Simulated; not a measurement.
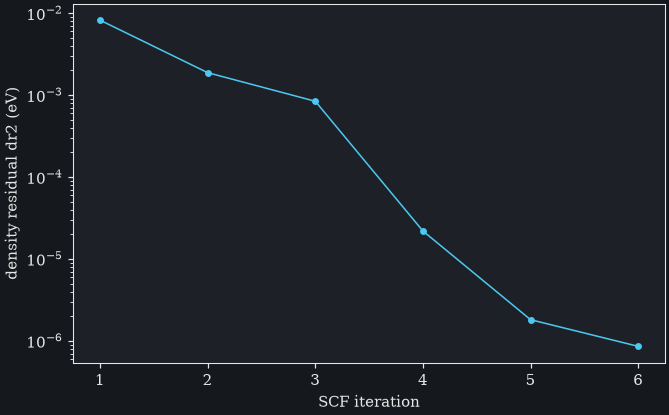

The plot shows the SCF iterations of a calculation: density residual dr2. The starting density is a sum of atomic densities corrected by a trained network.

C (4 atoms in the cell), run with an electronic-structure code.

```
crystal:
  lattice:
    - [2.7426104899, 0.0, 0.0]
    - [-1.3713052449, 1.8947988241, 0.0]
    - [0.0, 0.0, 23.9222939139]
  atoms:
    - { symbol: C, position: [0.0, 0.0, 0.5711557753] }
    - { symbol: C, position: [0.0, 0.0, 0.4288442247] }
    - { symbol: C, position: [0.3333333333, 0.6666666667, 0.4288237756] }
    - { symbol: C, position: [0.6666666667, 0.3333333333, 0.5711762244] }
  symmetry: { detect: false }
basis:
  ecutwfc: 420
  xc_grid: 4
kpoints:
  mp_grid: { grid: [24, 24, 2] }
hamiltonian:
  xc: revpbe
  dispersion: d3bj
scf:
  occupations: { method: gaussian, width: 0.15 }
output:
  forces: true
  eigenvalues: true
  stress: true
```

Command:
```bash
dft run input.yaml --threads 1 --pin off --max-ram 2560MiB --backend cpu --events-out ev --progress --plain --runs-dir out
```

Q: Did the calculation converge?

A: It was still iterating, at step 6, when the time limit ended it. The residual is still falling at the last step (down to 9 × 10⁻⁷).

Cost: the run behind this (4 atoms in its input) was stopped at its time limit after 34 s of wall time on one thread of Intel Xeon 6975P-C (Granite Rapids), with a peak memory of 1.3 GiB. The host was shared, and the program was a development build.
